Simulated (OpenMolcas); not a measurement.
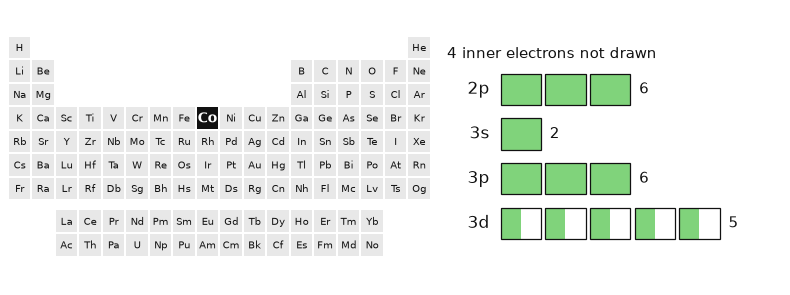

Left, the place of cobalt in the periodic table; right, the outer shells of the leading configuration of the lowest level: a box for each of the 2l + 1 orbitals, shaded by the share of the shell that is filled, with the electron count at the right.

**Run report: Co⁴⁺, multiconfigurational calculation (part 1 of 2)**

Co⁴⁺, among 5 point charges of −2 e at 2.04 Å, square pyramid (C4v), axial distortion 1.16, whose field is part of the energies. Computed at this level: state-averaged CASSCF, active space 5 electrons in the shell 3d, basis ANO-RCC-VDZP, DKH2 scalar Hamiltonian, spin-orbit coupling by RASSI with atomic mean-field integrals (OpenMolcas).

Input file:
```
&GATEWAY
Coord
1

Co 0.0 0.0 0.0
Basis=ANO-RCC-VDZP
Group=NoSym
NoMove
AngMom=0.0 0.0 0.0
AMFI
XField
5 Angstrom 0
2.040000 0.000000 0.000000 -2.000000
0.000000 2.040000 0.000000 -2.000000
-2.040000 0.000000 0.000000 -2.000000
0.000000 -2.040000 0.000000 -2.000000
0.000000 0.000000 2.366400 -2.000000
&SEWARD
&RASSCF
FileOrb=start.orb
Symmetry=1
Spin=6
nActEl=5 0 0
Inactive=9
Ras2=5
CIRoot=1 1 1
SDav=1
CIMx=300
Iter=120 100
PrWF=0.3
OrbListing=Nothing
MaxOrb=0
>>> COPY $Project.JobIph JOB001
&RASSCF
FileOrb=start.orb
Symmetry=1
Spin=4
nActEl=5 0 0
Inactive=9
Ras2=5
CIRoot=24 24 1
SDav=24
CIMx=300
Iter=120 100
PrWF=0.3
OrbListing=Nothing
MaxOrb=0
>>> COPY $Project.JobIph JOB002
&RASSCF
FileOrb=start.orb
Symmetry=1
Spin=2
nActEl=5 0 0
Inactive=9
Ras2=5
CIRoot=75 75 1
SDav=75
CIMx=300
Iter=120 100
PrWF=0.3
OrbListing=Nothing
MaxOrb=0
>>> COPY $Project.JobIph JOB003
&RASSI
NrOfJobIphs=3 1 24 75
1
1 2 3 4 5 6 7 8 9 10 11 12 13 14 15 16 17 18 19 20 21 22 23 24
1 2 3 4 5 6 7 8 9 10 11 12 13 14 15 16 17 18 19 20 21 22 23 24 25 26 27
28 29 30 31 32 33 34 35 36 37 38 39 40 41 42 43 44 45 46 47 48 49 50 51
52 53 54 55 56 57 58 59 60 61 62 63 64 65 66 67 68 69 70 71 72 73 74 75
IphNames
JOB001
JOB002
JOB003
EJob
SpinOrbit
DIPRint=1.0
SOCoupling=1000.0
Subsets=2
Property=9
'ANGMOM' 1 'ANGMOM' 2 'ANGMOM' 3 'MLTPL  1' 1 'MLTPL  1' 2 'MLTPL  1' 3
'AMFI' 1 'AMFI' 2 'AMFI' 3
SOProperty=3
'ANGMOM' 1 'ANGMOM' 2 'ANGMOM' 3
```

The file start.orb holds starting orbitals from an earlier step. A driver script formed the levels outside the program, from RASSI's spin-orbit matrix and the active-space energies, averaged over the components of each term or state.

Hardware: 1 CPU thread, shared host.

Log (extracts):
```
--- SEWARD ---
Basis set label: CO.ANO-RCC...5S4P2D1F.

      Electronic valence basis set:
      ------------------
      Associated Effective Charge  27.000000 au
      Associated Actual Charge     27.000000 au
      Nuclear Model: Point charge

      Shell  nPrim  nBasis  Cartesian Spherical Contaminant
         s      21       5        X
         p      15       4        X
         d      10       2                 X
         f       6       1                 X
                  Relativistic Douglas-Kroll-Hess integrals:
                    - DKH order of Hamiltonian: 2
                    - DKH order of Properties : 0
                  Atomic mean-field integrals
--- RASSCF ---
Wave function specifications:
      -----------------------------

      Number of closed shell electrons          18
      Number of electrons in active shells       5
      Max number of holes in RAS1 space          0
      Max nr of electrons in RAS3 space          0
      Number of inactive orbitals                9
      Number of active orbitals                  5
      Number of secondary orbitals              20
      Spin quantum number                      2.5
      State symmetry                             1
Orbital specifications:
      -----------------------

      Symmetry species                           1
                                                 a
      Frozen orbitals                            0
      Inactive orbitals                          9
      Active orbitals                            5
      RAS1 orbitals                              0
      RAS2 orbitals                              5
      RAS3 orbitals                              0
      Secondary orbitals                        20
      Deleted orbitals                           0
      Number of basis functions                 34
      Number of CSFs                             1
      Number of root(s) required                 1
      Iter CI   SX   CI       RASSCF       Energy    max ROT     max BLB   max BLB  Level Ln srch  Step   QN
          iter iter root      energy       change     param      element    value   shift minimum  type update
 Nr of preliminary CI iterations:   1
      Total energies have been shifted. Add                -1000.00 au
        1   1    7    1  -397.35703367    0.00E+00  -2.28E-01*   8  21 1 -7.28E-01*  0.00   0.00    SX    NO
        2   1    7    1  -398.10105229   -7.44E-01* -2.83E-02    9  22 1  3.26E-01*  0.00   0.00    SX    NO
        3   1    7    1  -398.12633648   -2.53E-02*  2.56E-02    8  21 1 -5.65E-02*  0.00   0.00    SX    NO
        4   1    7    1  -398.12973162   -3.40E-03* -1.22E-02    9  22 1  4.13E-02*  0.00   0.00    SX    NO
        5   1    6    1  -398.13058305   -8.51E-04* -4.31E-03    7  20 1 -2.05E-02*  0.00   0.65    QN   YES
        6   1    5    1  -398.13093382   -3.51E-04*  1.96E-04    7  20 1 -3.81E-04*  0.00   1.03    QN   YES
        7   1    5    1  -398.13093412   -2.99E-07*  1.10E-04   12  16 1  8.77E-05   0.00   0.95    QN   YES
        8   1    4    1  -398.13093413   -6.25E-09   3.58E-05   12  16 1 -4.31E-05   0.00   0.68    QN   YES
      Convergence after  8 iterations
        9   1    4    1  -398.13093413   -2.17E-09   3.58E-05    9  12 1  3.45E-06   0.00   0.68    QN   YES
      Natural orbitals and occupation numbers for root  1
      sym 1:   1.000000   1.000000   1.000000   1.000000   1.000000
::    RASSCF root number  1 Total energy:  -1398.13093413
--- RASSCF ---
Wave function specifications:
      -----------------------------

      Number of closed shell electrons          18
      Number of electrons in active shells       5
      Max number of holes in RAS1 space          0
      Max nr of electrons in RAS3 space          0
      Number of inactive orbitals                9
      Number of active orbitals                  5
      Number of secondary orbitals              20
      Spin quantum number                      1.5
      State symmetry                             1
Orbital specifications:
      -----------------------

      Symmetry species                           1
                                                 a
      Frozen orbitals                            0
      Inactive orbitals                          9
      Active orbitals                            5
      RAS1 orbitals                              0
      RAS2 orbitals                              5
      RAS3 orbitals                              0
      Secondary orbitals                        20
      Deleted orbitals                           0
      Number of basis functions                 34
      Number of CSFs                            24
      Number of root(s) required                24
      Iter CI   SX   CI       RASSCF       Energy    max ROT     max BLB   max BLB  Level Ln srch  Step   QN
          iter iter root      energy       change     param      element    value   shift minimum  type update
 Nr of preliminary CI iterations:   1
      Total energies have been shifted. Add                -1000.00 au
        1   1    7    0  -397.88590131    0.00E+00  -1.41E-02   10  23 1 -2.54E-02*  0.00   0.00    SX    NO
        2   1    6    0  -397.88702723   -1.13E-03* -5.10E-03    9  21 1 -2.07E-02*  0.00   0.00    SX    NO
        3   1    6    0  -397.88720272   -1.75E-04* -2.95E-03    9  21 1  8.82E-03*  0.00   0.00    SX    NO
        4   1    6    0  -397.88724975   -4.70E-05* -1.54E-03    9  21 1 -4.90E-03*  0.00   0.00    SX    NO
        5   1    6    0  -397.88726306   -1.33E-05* -5.35E-04    8  20 1  2.58E-03*  0.00   0.65    QN   YES
        6   1    4    0  -397.88726826   -5.20E-06*  1.10E-05   12  16 1  7.95E-06   0.00   1.00    QN   YES
        7   1    3    0  -397.88726826   -6.68E-11  -3.90E-06   12  16 1 -4.25E-06   0.00   0.68    QN   YES
      Convergence after  7 iterations
        8   1    3    0  -397.88726826   -1.98E-11  -3.90E-06   12  31 1  1.19E-07   0.00   0.68    QN   YES
      Natural orbitals and occupation numbers for root  1
      sym 1:   1.326942   0.951611   1.005459   1.043033   0.672955
      Natural orbitals and occupation numbers for root  2
      sym 1:   1.005459   1.043033   0.951611   1.326942   0.672955
      Natural orbitals and occupation numbers for root  3
      sym 1:   1.000000   1.000000   1.209957   1.000000   0.790043
::    RASSCF root number  1 Total energy:  -1397.94251593
::    RASSCF root number  2 Total energy:  -1397.94251593
::    RASSCF root number  3 Total energy:  -1397.94167887
::    RASSCF root number  4 Total energy:  -1397.94048673
::    RASSCF root number  5 Total energy:  -1397.94009055
::    RASSCF root number  6 Total energy:  -1397.94009055
::    RASSCF root number  7 Total energy:  -1397.93940090
::    RASSCF root number  8 Total energy:  -1397.93916138
::    RASSCF root number  9 Total energy:  -1397.93721437
::    RASSCF root number 10 Total energy:  -1397.91629129
::    RASSCF root number 11 Total energy:  -1397.91629129
::    RASSCF root number 12 Total energy:  -1397.90570575
::    RASSCF root number 13 Total energy:  -1397.89815938
::    RASSCF root number 14 Total energy:  -1397.89634313
::    RASSCF root number 15 Total energy:  -1397.89034886
::    RASSCF root number 16 Total energy:  -1397.88639021
::    RASSCF root number 17 Total energy:  -1397.88639021
::    RASSCF root number 18 Total energy:  -1397.80951248
::    RASSCF root number 19 Total energy:  -1397.80719024
::    RASSCF root number 20 Total energy:  -1397.80719024
::    RASSCF root number 21 Total energy:  -1397.80521639
::    RASSCF root number 22 Total energy:  -1397.80311562
::    RASSCF root number 23 Total energy:  -1397.80311562
::    RASSCF root number 24 Total energy:  -1397.80002237
--- RASSCF ---
Wave function specifications:
      -----------------------------

      Number of closed shell electrons          18
      Number of electrons in active shells       5
      Max number of holes in RAS1 space          0
      Max nr of electrons in RAS3 space          0
      Number of inactive orbitals                9
      Number of active orbitals                  5
      Number of secondary orbitals              20
      Spin quantum number                      0.5
      State symmetry                             1
Orbital specifications:
      -----------------------

      Symmetry species                           1
                                                 a
      Frozen orbitals                            0
      Inactive orbitals                          9
      Active orbitals                            5
      RAS1 orbitals                              0
      RAS2 orbitals                              5
      RAS3 orbitals                              0
      Secondary orbitals                        20
      Deleted orbitals                           0
      Number of basis functions                 34
      Number of CSFs                            75
      Number of root(s) required                75
      Iter CI   SX   CI       RASSCF       Energy    max ROT     max BLB   max BLB  Level Ln srch  Step   QN
          iter iter root      energy       change     param      element    value   shift minimum  type update
 Nr of preliminary CI iterations:   1
      Total energies have been shifted. Add                -1000.00 au
        1   1    7    0  -397.74189502    0.00E+00  -8.29E-03   13  26 1 -1.50E-02*  0.00   0.00    SX    NO
        2   1    6    0  -397.74230914   -4.14E-04* -2.95E-03    9  21 1 -1.26E-02*  0.00   0.00    SX    NO
        3   1    6    0  -397.74237270   -6.36E-05* -1.72E-03    9  21 1  5.31E-03*  0.00   0.00    SX    NO
        4   1    6    0  -397.74238969   -1.70E-05* -8.92E-04    9  21 1 -2.96E-03*  0.00   0.00    SX    NO
        5   1    6    0  -397.74239445   -4.76E-06* -3.09E-04    9  21 1  1.55E-03*  0.00   0.65    QN   YES
        6   1    3    0  -397.74239630   -1.85E-06* -2.31E-06   12  16 1  1.68E-06   0.00   1.00    QN   YES
        7   1    3    0  -397.74239630   -7.96E-12  -7.42E-07   12  16 1 -7.58E-07   0.00   0.80    QN   YES
      Convergence after  7 iterations
        8   1    3    0  -397.74239630    1.14E-12  -7.42E-07    7  22 1 -5.78E-08   0.00   0.80    QN   YES
      Natural orbitals and occupation numbers for root  1
      sym 1:   1.230099   1.052873   0.815904   1.230099   0.671025
      Natural orbitals and occupation numbers for root  2
      sym 1:   1.027331   1.083804   0.908404   1.277786   0.702675
      Natural orbitals and occupation numbers for root  3
      sym 1:   1.277786   1.083804   0.908404   1.027331   0.702675
::    RASSCF root number  1 Total energy:  -1397.86045825
::    RASSCF root number  2 Total energy:  -1397.85999899
::    RASSCF root number  3 Total energy:  -1397.85999899
::    RASSCF root number  4 Total energy:  -1397.85914721
::    RASSCF root number  5 Total energy:  -1397.85888681
::    RASSCF root number  6 Total energy:  -1397.85884913
::    RASSCF root number  7 Total energy:  -1397.85875831
::    RASSCF root number  8 Total energy:  -1397.85875831
::    RASSCF root number  9 Total energy:  -1397.85784185
::    RASSCF root number 10 Total energy:  -1397.85737976
::    RASSCF root number 11 Total energy:  -1397.85737976
::    RASSCF root number 12 Total energy:  -1397.85730455
::    RASSCF root number 13 Total energy:  -1397.85729264
::    RASSCF root number 14 Total energy:  -1397.82931345
::    RASSCF root number 15 Total energy:  -1397.82452478
::    RASSCF root number 16 Total energy:  -1397.82452478
::    RASSCF root number 17 Total energy:  -1397.82285118
::    RASSCF root number 18 Total energy:  -1397.82210569
::    RASSCF root number 19 Total energy:  -1397.81762899
::    RASSCF root number 20 Total energy:  -1397.81712874
::    RASSCF root number 21 Total energy:  -1397.81712874
::    RASSCF root number 22 Total energy:  -1397.81545374
::    RASSCF root number 23 Total energy:  -1397.81545374
::    RASSCF root number 24 Total energy:  -1397.81178582
::    RASSCF root number 25 Total energy:  -1397.80592853
::    RASSCF root number 26 Total energy:  -1397.80538140
::    RASSCF root number 27 Total energy:  -1397.80476383
::    RASSCF root number 28 Total energy:  -1397.80476383
::    RASSCF root number 29 Total energy:  -1397.80464239
::    RASSCF root number 30 Total energy:  -1397.80424961
--- RASSI ---
SPIN-FREE ENERGIES:
  (Shifted by EMIN (a.u.) =      -1398.1309341272)

 SF State       Relative EMIN(au)   Rel lowest level(eV)    D:o, cm**(-1)      L_eff

     1             0.0000000000        0.0000000000              0.0000         0.0
     2             0.1884181989        5.1271203864          41353.0147         3.9
     3             0.1884181989        5.1271203864          41353.0147         3.9
     4             0.1892552552        5.1498978486          41536.7274         4.0
     5             0.1904473974        5.1823376890          41798.3723         4.0
     6             0.1908435803        5.1931183752          41885.3244         4.0
     7             0.1908435803        5.1931183752          41885.3244         4.0
     8             0.1915332311        5.2118847293          42036.6853         4.0
     9             0.1917727522        5.2184024324          42089.2541         3.9
    10             0.1937197563        5.2713831116          42516.5721         4.0
    11             0.2146428337        5.8407290536          47108.6568         1.5
    12             0.2146428337        5.8407290536          47108.6568         1.5
    13             0.2252283781        6.1287763891          49431.9152         1.3
    14             0.2327747483        6.3341235853          51088.1521         2.1
    15             0.2345909961        6.3835462036          51486.7724         2.0
    16             0.2405852662        6.5466586036          52802.3626         2.0
    17             0.2445439210        6.6543790887          53671.1869         1.8
    18             0.2445439210        6.6543790887          53671.1869         1.8
    26             0.2704758806        7.3600236564          59362.5942         5.9
    27             0.2709351418        7.3725207910          59463.3904         6.0
    28             0.2709351418        7.3725207910          59463.3904         6.0
    29             0.2717869147        7.3956987136          59650.3329         6.0
    30             0.2720473181        7.4027846491          59707.4848         6.0
    31             0.2720849970        7.4038099463          59715.7544         6.0
    32             0.2721758186        7.4062813270          59735.6875         6.0
    33             0.2721758186        7.4062813270          59735.6875         6.0
    34             0.2730922821        7.4312195701          59936.8280         6.0
    35             0.2735543675        7.4437935538          60038.2440         6.0
    36             0.2735543675        7.4437935538          60038.2440         6.0
    37             0.2736295792        7.4458401668          60054.7510         6.0
    38             0.2736414823        7.4461640675          60057.3635         6.0
    39             0.3016206797        8.2075168149          66198.0875         2.5
    40             0.3064093520        8.3378232260          67249.0796         2.4
    41             0.3064093520        8.3378232260          67249.0796         2.4
    42             0.3080829452        8.3833640178          67616.3908         2.3
    43             0.3088284332        8.4036497785          67780.0065         2.2
    44             0.3133051419        8.5254672283          68762.5305         3.2
    45             0.3138053855        8.5390795522          68872.3213         3.2
    46             0.3138053855        8.5390795522          68872.3213         3.2
    47             0.3154803886        8.5846587084          69239.9420         3.0
Eigenvalues of complex Hamiltonian:
   -----------------------------------
  (Shifted by EMIN (a.u.) =      -1398.1309341272)

 SO State       Relative EMIN(au)   Rel lowest level(eV)    D:o, cm**(-1)     J-value
```

(Continued in part 2.) Outcome of the run: converged.

Run time: the OpenMolcas run behind this needed 48 s (wall time) on one thread (processor not recorded).
